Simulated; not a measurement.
System: ZrO2, space group I4/mmm (No. 139), 3 atoms in the cell, epitaxial (xy) strain +3.7%.

```yaml
crystal:
  lattice:
    - [0.00000, 2.63963, 2.51431]
    - [2.63963, 0.00000, 2.51431]
    - [2.63963, 2.63963, 0.00000]
  atoms:
    - { symbol: Zr, position: [0.00000, 0.00000, 0.00000] }
    - { symbol: O, position: [0.25000, 0.25000, 0.25000] }
    - { symbol: O, position: [0.75000, 0.75000, 0.75000] }
```

Computed with an electronic-structure code: DFT, r2SCAN, plane waves, PAW, no spin polarisation, 8×8×8 k mesh, 500 eV cutoff.

What will the density of states look like?

There is a gap; over the k points computed it is 3.12 eV (indirect; the smallest direct gap is 3.58 eV). The upper group of valence states starts about 6.0 eV under the valence-band top, with a gap beneath it; it holds about 12 electrons a cell.

The cell is at −14 GPa in this functional.

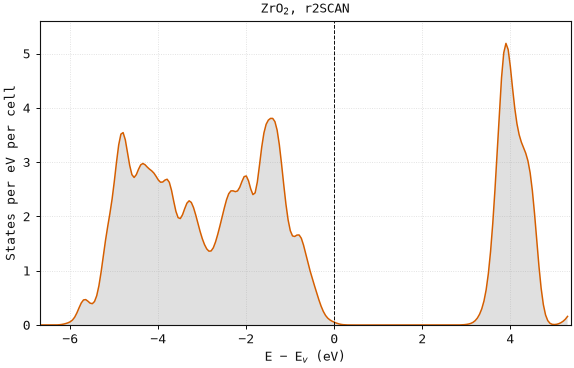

Density of states. Energies are counted from the top of the valence band. The curve is built from the levels of the k mesh with Gaussians 0.3 eV wide, which also blur the band edges.

The r2SCAN single point behind this (3 atoms in its input) took 3.5 s (wall time) on 4 threads of Arm Neoverse N1, with a peak memory of 0.43 GiB. Launch command: `dft run input.yaml --threads 4 --pin off --max-ram 3686MiB --backend cpu --events-out ev --progress --plain --runs-dir out`. The host was shared, and the program was a development build.
